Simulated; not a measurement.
## LiTaO3 (R3c): a sound gap and some common mistakes

Aim: a reference run on LiTaO3 (R3c), then inputs with one mistake each.

Main program and level: unnamed code; DFT, LDA, plane waves, PAW.

## Step 1: Starting point

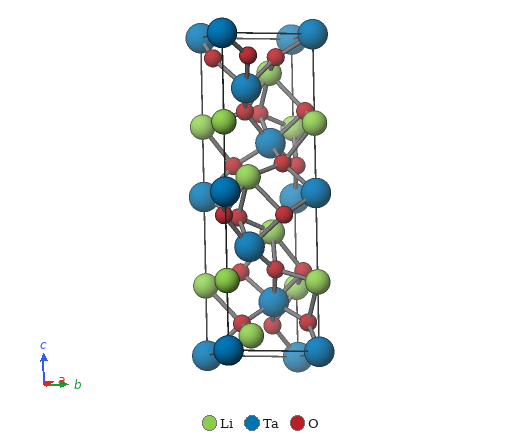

The starting structure, seen slightly off an axis (lithium green, tantalum blue, oxygen red). This picture shows the conventional cell, with its axes. Bonds to atoms that aren't drawn are left out. Some periodic images of atoms are drawn too.

Structure file:

```cif
data_structure
_symmetry_space_group_name_H-M 'P 1'
_symmetry_Int_Tables_number 1
_cell_length_a 5.4738
_cell_length_b 5.4738
_cell_length_c 5.4738
_cell_angle_alpha 56.171
_cell_angle_beta 56.171
_cell_angle_gamma 56.171
_cell_volume 105.69
loop_
_atom_site_label
_atom_site_type_symbol
_atom_site_fract_x
_atom_site_fract_y
_atom_site_fract_z
_atom_site_occupancy
Li1 Li 0.28080 0.28080 0.28080 1
Li2 Li 0.78080 0.78080 0.78080 1
Ta3 Ta 0.00090 0.00090 0.00090 1
Ta4 Ta 0.50090 0.50090 0.50090 1
O5 O 0.11927 0.36370 0.72643 1
O6 O 0.72643 0.11927 0.36370 1
O7 O 0.36370 0.72643 0.11927 1
O8 O 0.22643 0.86370 0.61927 1
O9 O 0.86370 0.61927 0.22643 1
O10 O 0.61927 0.22643 0.86370 1
```

The cell and positions come from the Crystallography Open Database and are kept as given unless a step says otherwise. Spin-orbit coupling is left out unless a step names it. The default PAW set here is soft_2. Its files were made with PBE.

## Step 2: The sound run: LDA bands

Levels along a band path, at the cheap level, show where the edges lie and whether the meshes to come will hold them.

File input.yaml:

```yaml
crystal:
  lattice:
    - [2.577, 1.4878316437, 4.5943333333]
    - [-2.577, 1.4878316437, 4.5943333333]
    - [0.0, -2.9756632874, 4.5943333333]
  atoms:
    - { symbol: Li, position: [0.2808, 0.2808, 0.2808] }
    - { symbol: Li, position: [0.7808, 0.7808, 0.7808] }
    - { symbol: Ta, position: [0.0009, 0.0009, 0.0009] }
    - { symbol: Ta, position: [0.5009, 0.5009, 0.5009] }
    - { symbol: O, position: [0.11927, 0.3637, 0.72643] }
    - { symbol: O, position: [0.72643, 0.11927, 0.3637] }
    - { symbol: O, position: [0.3637, 0.72643, 0.11927] }
    - { symbol: O, position: [0.22643, 0.8637, 0.61927] }
    - { symbol: O, position: [0.8637, 0.61927, 0.22643] }
    - { symbol: O, position: [0.61927, 0.22643, 0.8637] }
kpoints:
  mp_grid: { grid: [6, 6, 6] }
  band_path:
    path:
      - [[0.0, 0.0, 0.0], [-0.5, -0.5, -0.5], [-0.5, -0.23658182, -0.76341818]]
      - [[-0.23658182, 0.23658182, -0.5], [0.0, 0.0, -0.5], [0.0, 0.0, 0.0], [0.0, 0.36829091, -0.36829091]]
      - [[-0.36829091, 0.0, -0.63170909], [-0.5, 0.0, -0.5], [0.0, 0.0, 0.0]]
    npoints: 10
hamiltonian:
  xc: lda
scf:
  occupations: { method: fermi_dirac, width: 0.02 }
  n_extra_bands: 7
output:
  eigenvalues: true
  write_density: true
  write_potential: true
  elf: true
  volumetric_format: npy
```

Launch:

```bash
dft run input.yaml --threads 3 --pin off --max-ram 92160MiB --backend cuda --events-out ev --progress --plain --runs-dir out --devices 1 --max-vram 13GiB
```

Numbers of over 12 decimals in the logs are rounded to 6 here.

The log of the run:

```text
scf.n_extra_bands = 7 over 34 filled bands (N_el = 68.0): the run solves 41 bands
GPUs: using 1 of 1 available (devices: 1).
Engine: dft, x86_64-unknown-linux-gnu
Pseudopotentials: kind: paw
Pseudopotential: Li, paw, valence charge 3, recommended cutoff 420 eV (normal), Li.paw
Pseudopotential: Ta, paw, valence charge 13, recommended cutoff 420 eV (normal), Ta.paw
Pseudopotential: O, paw, valence charge 6, recommended cutoff 420 eV (normal), O.paw
Functional definition: SPW92
  exchange = slater_x
  correlation = pw_c
device memory: the entry about to start is reckoned to put 2.3 GiB on a device that reports 48.2 GiB free (of which the cap on the GPU budget leaves the run 13.0 GiB)
GPU FFT provider: cuFFT
GPU libraries: cuBLAS 13.8.2, cuFFT 12.4.0, cuSOLVER 12.3.4
Crystal: 10 atoms, lattice volume = 105.692 Å³
Basis set: ecut = 420 eV, 2079 PW (Γ)
Bands: 41, of which v1, the nominal top of the filled ones, is band 34 counted from 1 (33 counted from 0)
Symmetry: 6 space group operations
Space group: R3c (ITA 161), of the structure as read, at distance tolerance 4.7e-5 Å
k-points: 32 of 216 (time reversal used)
Non-local potential: Li, projectors of the file, l = 0: 3, l = 1: 2, l = 2: 1
Non-local potential: Ta, projectors of the file, l = 0: 3, l = 1: 2, l = 2: 2, l = 3: 1
Non-local potential: O, projectors of the file, l = 0: 2, l = 1: 2, l = 2: 1
PAW form: soft (Blöchl's): semilocal exchange-correlation on the pseudo side does not see the compensation charge
PAW frozen core: Ta, regenerated for the run's functional, and the local potential with it (the file was generated under x = pbe(κ = 0.804, μ = 0.219515), c = pbe(β = 0.066725))
PAW frozen core: O, regenerated for the run's functional, and the local potential with it (the file was generated under x = pbe(κ = 0.804, μ = 0.219515), c = pbe(β = 0.066725))
PAW one-centre angular grid: Li, 110 points (default); XC on 64 Gauss nodes
PAW one-centre angular grid: Ta, 590 points (default); XC on 64 Gauss nodes
PAW one-centre angular grid: O, 110 points (default); XC on 64 Gauss nodes
Initial density: superposition of atomic densities (neutral atoms: chi_scale 0, normalization atom), corrected by the library's trained network
Initial wavefunctions: pseudopotential atomic-orbital guess
GPU buffer pool allocated for 64000 grid points (all kernels)
GPU transforms: local potential and band sums: pruned to the plane-wave sphere, on 40×40×40
Functional: x = slater, c = lda
SCF iter   1: F=—  HF=-23112.874933 eV  |F-HF|=—  |Δ(HF+E_count)|=         —  Δρ=2.06e-2  dr2=4.30e-1  ethr=1.77e-3  ⟨swp⟩=7.1  Hψ=5853  notcnv=0
preconditioner: auto → Resta (q_TF=auto, 2.535 Å⁻¹)  ε∞=6.1  [insulator: Δε(μ)=3.482 eV  Ē_g=11.037 eV  σ=0.020 eV  W_gap=1.00  n_scr=26 (ndim 8)  ℏωp=25.0 eV  f_vac=0.018  D(μ)=0.00/eV (n_scr^D=0)  ε∞_Penn≈6.1]
SCF iter   2: F=—  HF=-23112.772767 eV  |F-HF|=—  |Δ(HF+E_count)|=   1.02e-1  Δρ=6.21e-3  dr2=1.78e-2  ethr=6.33e-4  ⟨swp⟩=2.5  Hψ=2355  notcnv=0  defer=32
SCF iter   3: F=—  HF=-23112.767240 eV  |F-HF|=—  |Δ(HF+E_count)|=   5.53e-3  Δρ=2.36e-3  dr2=3.07e-3  ethr=2.62e-5  ⟨swp⟩=2.0  Hψ=2193  notcnv=0  defer=32
SCF iter   4: F=—  HF=-23112.766177 eV  |F-HF|=—  |Δ(HF+E_count)|=   1.06e-3  Δρ=4.83e-4  dr2=2.12e-4  ethr=4.51e-6  ⟨swp⟩=2.1  Hψ=1405  notcnv=0  defer=32
SCF iter   5: F=—  HF=-23112.765877 eV  |F-HF|=—  |Δ(HF+E_count)|=   3.00e-4  Δρ=7.57e-5  dr2=7.42e-6  ethr=3.12e-7  ⟨swp⟩=2.0  Hψ=1759  notcnv=0  defer=32
SCF iter   6: F=—  HF=-23112.766031 eV  |F-HF|=—  |Δ(HF+E_count)|=   1.54e-4  Δρ=1.73e-5  dr2=4.57e-7  ethr=1.09e-8  ⟨swp⟩=2.4  Hψ=2047  notcnv=0  defer=32
SCF iter   7: F=-23112.766031 eV  HF=-23112.766031 eV  |F-HF|=3.03e-9  |Δ(HF+E_count)|=   1.01e-9  Δρ=4.16e-6  dr2=1.83e-8  ethr=1.47e-10  ⟨swp⟩=8.2  Hψ=3757  notcnv=0
SCF 1 converged in 7 iterations: F = -23112.766031 eV  dr2 = 1.83e-8
[...]
device memory: the entry about to start is reckoned to put 2.4 GiB on a device that reports 46.7 GiB free (of which the cap on the GPU budget leaves the run 13.0 GiB)
NSCF: frozen V_eff on 73 k-points
SCF converged after 7 iterations
Free energy (F): -23112.766031 eV
Harris-Foulkes:  -23112.766031 eV  (|F-HF|=3.03e-9)
Internal energy: -23112.766031 eV  (E = F + TS)
E sigma→0 (E₀):  -23112.766031 eV
Fermi energy:    9.211547 eV
--- Per-component energies (eV) ---
  E_band       = -607.173829
  E_kinetic    = 1816.851738
  E_local      = -4002.343802  (includes V_loc(G=0)·N_el)
  E_nonlocal   = 273.767224
  E_hartree    = 1389.490501
  E_xc         = -888.485712
  E_vxc        = -993.340719  (∫ρ·V_xc dr)
  E_paw        = -17218.735818  (= ΣΔE_a)
  E_vpaw       = -481.106751  (= ΣTr[D̂ρ^β])
  E_aug_tail   = 0.015459  (compensation charges beyond the density's cutoff)
  E_ewald      = -4484.424955
  E_core_change = 1.099334  (= ΣΔE_core)
  E_smearing   = -0.000000  (= −TS)
  E_closure    = -0.000000  (closes the sum)
  Σ components = -23112.766031   (vs F -23112.766031, Δ=0.00e0)
--- Band table (eV; the first three rows and the last of 32) ---
  k-point 0: bands = [... 30 lower, 6.8224, 6.9412, 7.2943, 7.2943, 11.0900, 11.0900, 11.4428, 13.1786, ... 3 higher]
  k-point 1: bands = [... 30 lower, 6.9317, 6.9933, 7.1624, 7.2319, 11.2240, 11.2476, 11.5927, 13.1882, ... 3 higher]
  k-point 2: bands = [... 30 lower, 6.8825, 6.9760, 7.1032, 7.2094, 11.5233, 11.6498, 12.1027, 12.8286, ... 3 higher]
  k-point 31: bands = [... 30 lower, 7.0102, 7.0102, 7.0102, 7.0102, 12.4671, 12.4671, 12.7705, 12.7705, ... 3 higher]
```

Wall time 13 s (1 × NVIDIA H100 80GB HBM3 (shared by 6 runs) with 3 threads of AMD EPYC 7R13 (Zen 3), shared host); peak memory 0.94 GiB.

Reading the cycles: dr2 is the Hartree energy of the density residual (eV), the measure of convergence; HF is the Harris–Foulkes estimate of the energy, which meets the free energy F at convergence.

This step gave:

```
filled bands         : 34
gap                  : 3.775 eV
valence top at       : k = (-0.150, -0.150, -0.150)
conduction bottom at : Γ
least direct gap     : 3.796 eV
```

The gap is indirect, with the least direct gap 0.02 eV higher.

## Step 3: Faulty input 1

input.yaml, the sections that differ from step 2:

```yaml
kpoints:
  mp_grid: { grid: [6, 6, 6] }
  band_path:
    path:
      - [0.0, 0.0, 0.0]
      - [-0.5, -0.5, -0.5]
      - [-0.5, -0.23658182, -0.76341818]
      - [-0.23658182, 0.23658182, -0.5]
      - [0.0, 0.0, -0.5]
      - [0.0, 0.36829091, -0.36829091]
      - [-0.36829091, 0.0, -0.63170909]
      - [-0.5, 0.0, -0.5]
      - [-0.15, -0.15, -0.15]
    npoints: 1
scf:
  occupations: { method: fermi_dirac, width: 0.05 }
  n_extra_bands: 7
  max_iter: 60
total_charge: 2
# crystal, hamiltonian, output: as in step 2
```

The log of the run:

```text
[...]
GPUs: using 1 of 1 available (devices: 1).
[...]
GPU FFT provider: cuFFT
GPU libraries: cuBLAS 13.8.2, cuFFT 12.4.0, cuSOLVER 12.3.4
Crystal: 10 atoms, lattice volume = 105.692 Å³
Basis set: ecut = 420 eV, 2079 PW (Γ)
Bands: 40, of which v1, the nominal top of the filled ones, is band 33 counted from 1 (32 counted from 0)
[... 1 set-up line left out ...]
[...]
k-points: 32 of 216 (time reversal used)
[...]
GPU buffer pool allocated for 64000 grid points (all kernels)
[...]
SCF iter   1: F=—  HF=-23127.628109 eV  |F-HF|=—  |Δ(HF+E_count)|=         —  Δρ=4.26e-2  dr2=2.70e0  ethr=1.77e-3  ⟨swp⟩=5.7  Hψ=4867  notcnv=0
[...]
SCF iter   8: F=-23126.645490 eV  HF=-23126.645490 eV  |F-HF|=8.67e-9  |Δ(HF+E_count)|=   2.26e-7  Δρ=1.08e-5  dr2=4.42e-8  ethr=1.52e-10  ⟨swp⟩=3.0  Hψ=4231  notcnv=0
SCF 1 converged in 8 iterations: F = -23126.645490 eV  dr2 = 4.42e-8
[...]
NSCF: frozen V_eff on 9 k-points
SCF converged after 8 iterations
Free energy (F): -23126.645490 eV
[...]
Internal energy: -23126.537684 eV  (E = F + TS)
E sigma→0 (E₀):  -23126.591587 eV
Entropy (-TS):   -0.107806 eV (-10.781 meV/atom)
Fermi energy:    6.576568 eV
[...]
--- Band table (eV; the first three rows and the last of 32) ---
  k-point 0: bands = [... 29 lower, 6.3038, 6.3038, 6.4426, 6.7502, 6.7502, 11.0325, 11.0325, 11.3510, ... 3 higher]
  k-point 1: bands = [... 29 lower, 6.2925, 6.4080, 6.4725, 6.6398, 6.6969, 11.1611, 11.1704, 11.4892, ... 3 higher]
  k-point 2: bands = [... 29 lower, 6.3331, 6.3751, 6.4864, 6.5816, 6.6777, 11.4256, 11.5596, 11.9712, ... 3 higher]
  k-point 31: bands = [... 29 lower, 6.1797, 6.4889, 6.4889, 6.4889, 6.4889, 12.3495, 12.3495, 12.5874, ... 3 higher]
```

Elapsed: 5 s, on 1 × NVIDIA H100 80GB HBM3 (shared by 6 runs) with 3 threads; peak memory 0.93 GiB.

It printed:

| Item | Value |
| --- | --- |
| Fermi energy | 6.577 eV |
| gap | -0.2785 eV |
| least direct gap | 0 eV |

Q: What is the fault?

The run ended normally, though the input holds a fault or crude settings.

The fault: a charged cell. The added or removed charge fills or empties states, and the cell is no longer the neutral crystal; it is another system. The gap by band count reads -0.28 eV (the bands overlap) against 3.77 eV.

## Step 4: Faulty input 2

Edit input.yaml of step 3 so:

```diff
@@ -33,11 +33,6 @@
 scf:
-  occupations: { method: fermi_dirac, width: 0.05 }
+  occupations: { method: fixed }
   n_extra_bands: 7
-  max_iter: 60
+  max_iter: 3
 output:
   eigenvalues: true
-  write_density: true
-  write_potential: true
-  elf: true
-  volumetric_format: npy
-total_charge: 2
```

The log of the run:

```text
scf.n_extra_bands = 7 over 34 filled bands (N_el = 68.0): the run solves 41 bands
GPUs: using 1 of 1 available (devices: 1).
[... 8 set-up lines left out ...]
device memory: the entry about to start is reckoned to put 2.3 GiB on a device that reports 45.0 GiB free (of which the cap on the GPU budget leaves the run 13.0 GiB)
GPU FFT provider: cuFFT
GPU libraries: cuBLAS 13.8.2, cuFFT 12.4.0, cuSOLVER 12.3.4
Crystal: 10 atoms, lattice volume = 105.692 Å³
Basis set: ecut = 420 eV, 2079 PW (Γ)
Bands: 41, of which v1, the nominal top of the filled ones, is band 34 counted from 1 (33 counted from 0)
[... 2 set-up lines left out ...]
k-points: 32 of 216 (time reversal used)
[... 11 set-up lines left out ...]
GPU buffer pool allocated for 64000 grid points (all kernels)
GPU transforms: local potential and band sums: pruned to the plane-wave sphere, on 40×40×40
[... 1 set-up line left out ...]
SCF iter   1: F=—  HF=-23112.874441 eV  |F-HF|=—  |Δ(HF+E_count)|=         —  Δρ=2.05e-2  dr2=4.25e-1  ethr=1.77e-3  ⟨swp⟩=9.7  Hψ=12090  notcnv=0
preconditioner: auto → Resta (q_TF=auto, 2.535 Å⁻¹)  ε∞=6.1  [insulator: Δε(μ)=3.482 eV  Ē_g=11.037 eV  n_scr=26 (ndim 8)  ℏωp=25.0 eV  f_vac=0.018  ε∞_Penn≈6.1]
SCF iter   2: F=—  HF=-23112.772809 eV  |F-HF|=—  |Δ(HF+E_count)|=   1.02e-1  Δρ=6.14e-3  dr2=1.73e-2  ethr=6.26e-4  ⟨swp⟩=7.8  Hψ=8611  notcnv=0
SCF iter   3: F=—  HF=-23112.767266 eV  |F-HF|=—  |Δ(HF+E_count)|=   5.54e-3  Δρ=2.35e-3  dr2=3.13e-3  ethr=2.54e-5  ⟨swp⟩=5.1  Hψ=7440  notcnv=0
Error: did not converge after 3 iterations: dr2 = 3.13e-3 (threshold 1.00e-7), under the density mixer `msr1`, which `scf.mixing.algorithm: auto` chose by the deck's other keys (type `scf.mixing.algorithm: msr1` to keep it); at k-index 0, counted from 0 in this SCF's own list of k-points, the highest band that the last eigensolve's fill by count filled, 7.317544 eV, and the lowest that it left empty, 11.107019 eV, la [...]
```

Run time: 7.3 s. Hardware: 1 × NVIDIA H100 80GB HBM3 (shared by 6 runs) with 3 threads; peak memory 0.88 GiB.

Question: What is wrong here?

No converged result was reached; the numbers in the log don't describe the system.

The program's message: “Error: did not converge after 3 iterations: dr2 = 3.13e-3 (threshold 1.00e-7), under the density mixer `msr1`, which `scf.mixing.algorithm: auto` chose by the deck's other keys (type `scf.mixing.algor …”

The fault: too few SCF iterations. The loop ends before the density is self-consistent.

## Step 5: Faulty input 3

Edit input.yaml of step 4 so:

```diff
@@ -33,6 +33,9 @@
 scf:
-  occupations: { method: fixed }
-  n_extra_bands: 7
-  max_iter: 3
+  occupations: { method: fermi_dirac, width: 1.5 }
+  n_extra_bands: 28
 output:
   eigenvalues: true
+  write_density: true
+  write_potential: true
+  elf: true
+  volumetric_format: npy
```

The log of the run:

```text
[...]
GPUs: using 1 of 1 available (devices: 1).
[...]
GPU FFT provider: cuFFT
GPU libraries: cuBLAS 13.8.2, cuFFT 12.4.0, cuSOLVER 12.3.4
Crystal: 10 atoms, lattice volume = 105.692 Å³
Basis set: ecut = 420 eV, 2079 PW (Γ)
Bands: 62, of which v1, the nominal top of the filled ones, is band 34 counted from 1 (33 counted from 0)
[... 1 set-up line left out ...]
[...]
k-points: 32 of 216 (time reversal used)
[...]
GPU buffer pool allocated for 64000 grid points (all kernels)
[...]
SCF iter   1: F=—  HF=-23119.985659 eV  |F-HF|=—  |Δ(HF+E_count)|=         —  Δρ=6.61e-2  dr2=5.90e0  ethr=1.77e-3  ⟨swp⟩=6.7  Hψ=8674  notcnv=0
[...]
SCF iter   7: F=-23118.710784 eV  HF=-23118.710784 eV  |F-HF|=5.97e-10  |Δ(HF+E_count)|=   7.35e-9  Δρ=3.87e-6  dr2=9.54e-9  ethr=1.47e-10  ⟨swp⟩=4.7  Hψ=5948  notcnv=0
SCF 1 converged in 7 iterations: F = -23118.710784 eV  dr2 = 9.54e-9
[...]
SCF converged after 7 iterations
Free energy (F): -23118.710784 eV
[...]
Internal energy: -23101.355068 eV  (E = F + TS)
E sigma→0 (E₀):  -23110.032926 eV
Entropy (-TS):   -17.355716 eV (-1735.572 meV/atom)
Fermi energy:    9.991052 eV
[...]
--- Band table (eV; the first three rows and the last of 32) ---
  k-point 0: bands = [... 30 lower, 6.5671, 6.7226, 6.9939, 6.9939, 11.7033, 11.7033, 12.0024, 13.7230, ... 24 higher]
  k-point 1: bands = [... 30 lower, 6.6675, 6.7374, 6.8635, 6.9355, 11.8166, 11.8427, 12.1565, 13.7049, ... 24 higher]
  k-point 2: bands = [... 30 lower, 6.5908, 6.6976, 6.8078, 6.9095, 12.0934, 12.1935, 12.6318, 13.3299, ... 24 higher]
  k-point 31: bands = [... 30 lower, 6.7232, 6.7232, 6.7232, 6.7232, 12.9790, 12.9790, 13.2813, 13.2813, ... 24 higher]
```

Wall time 11 s (1 × NVIDIA H100 80GB HBM3 (shared by 6 runs) with 3 threads); peak memory 0.93 GiB; 5 s of CPU time.

It printed:

```
Fermi energy     : 9.991 eV
gap              : 4.688 eV
least direct gap : 4.709 eV
```

**Question.** What is wrong here?

The run ended normally, though the input holds a fault or crude settings.

The fault: smearing of electronvolts. Such a width moves electrons across the gap and changes the density. The gap by band count reads 4.69 eV against 3.77 eV.

## Step 6: Faulty input 4

input.yaml, the sections that differ from step 5:

```yaml
kpoints:
  mp_grid: { grid: [3, 3, 3] }
scf:
  occupations: { method: fermi_dirac, width: 0.02 }
  n_extra_bands: 7
# crystal, hamiltonian, output: as in step 5
```

The log of the run:

```text
[...]
GPUs: using 1 of 1 available (devices: 1).
[...]
GPU FFT provider: cuFFT
GPU libraries: cuBLAS 13.8.2, cuFFT 12.4.0, cuSOLVER 12.3.4
Crystal: 10 atoms, lattice volume = 105.692 Å³
Basis set: ecut = 420 eV, 2079 PW (Γ)
Bands: 41, of which v1, the nominal top of the filled ones, is band 34 counted from 1 (33 counted from 0)
[... 1 set-up line left out ...]
[...]
k-points: 6 of 27 (time reversal used)
[...]
GPU buffer pool allocated for 64000 grid points (all kernels)
[...]
SCF iter   1: F=—  HF=-23112.869076 eV  |F-HF|=—  |Δ(HF+E_count)|=         —  Δρ=2.05e-2  dr2=4.24e-1  ethr=1.77e-3  ⟨swp⟩=7.3  Hψ=1090  notcnv=0
[...]
SCF iter   7: F=-23112.761292 eV  HF=-23112.761292 eV  |F-HF|=1.90e-9  |Δ(HF+E_count)|=   1.08e-8  Δρ=3.93e-6  dr2=1.77e-8  ethr=1.47e-10  ⟨swp⟩=8.5  Hψ=685  notcnv=0
SCF 1 converged in 7 iterations: F = -23112.761292 eV  dr2 = 1.77e-8
[...]
SCF converged after 7 iterations
Free energy (F): -23112.761292 eV
[...]
Internal energy: -23112.761292 eV  (E = F + TS)
E sigma→0 (E₀):  -23112.761292 eV
Fermi energy:    9.192825 eV
[...]
--- Band table (eV; the first three rows and the last of 6) ---
  k-point 0: bands = [... 30 lower, 6.8237, 6.9424, 7.2956, 7.2956, 11.0889, 11.0889, 11.4420, 13.1778, ... 3 higher]
  k-point 1: bands = [... 30 lower, 6.8838, 6.9772, 7.1046, 7.2108, 11.5225, 11.6490, 12.1019, 12.8281, ... 3 higher]
  k-point 2: bands = [... 30 lower, 6.6918, 6.8338, 6.9588, 7.1138, 11.1768, 11.8747, 12.3312, 12.4955, ... 3 higher]
  k-point 5: bands = [... 30 lower, 6.5934, 6.7037, 6.8783, 7.1274, 11.8343, 11.9288, 12.4160, 12.7118, ... 3 higher]
```

The job ended after 11 s (1 × NVIDIA H100 80GB HBM3 (shared by 6 runs) with 3 threads; peak memory 0.93 GiB; 7.2 s of CPU time).

It printed:

```
Fermi energy     : 9.193 eV
gap              : 3.793 eV
least direct gap : 3.793 eV
```

Question: What is the fault?

The run ended normally, though the input holds a fault or crude settings.

The fault: gap read off a coarse mesh, no band path. The gap is then the least over a few points, which may miss the edges; the density is rough too. The gap by band count reads 3.79 eV against 3.77 eV.

## Step 7: What came out

| Item | Value |
| --- | --- |
| sound run | gap 3.77 eV |
| a charged cell | converged, gap -0.28 eV |
| too few SCF iterations | not converged |
| smearing of electronvolts | converged, gap 4.69 eV |
| gap read off a coarse mesh, no band path | converged, gap 3.79 eV |

**Reading.** 3 of the 4 faulty inputs ran to the end and printed a gap: a normal exit is no proof of a sound input, and warnings, forces and pressure in the log are worth a look. One did no harm to the gap here: gap read off a coarse mesh, no band path.

[Paths, hosts, dates, memory and timing lines, banners, echoed tables and standing remarks are left out of the program output.]

[Logs are printed without paths, hosts, clocks, repeated set-up lines and the standing remarks that a program may print on its own settings, such as how far it seeks lower states.]

[Runs of the session that timed out or met a known fault of the program may be left out.]

[Cells called generated may have been cut or substituted from an entry of the Crystallography Open Database or the Materials Project.]

[Hosts, paths, dates, database ids (printed as entryN), source tags and the programs' standing remarks are cut or masked in the printed files.]
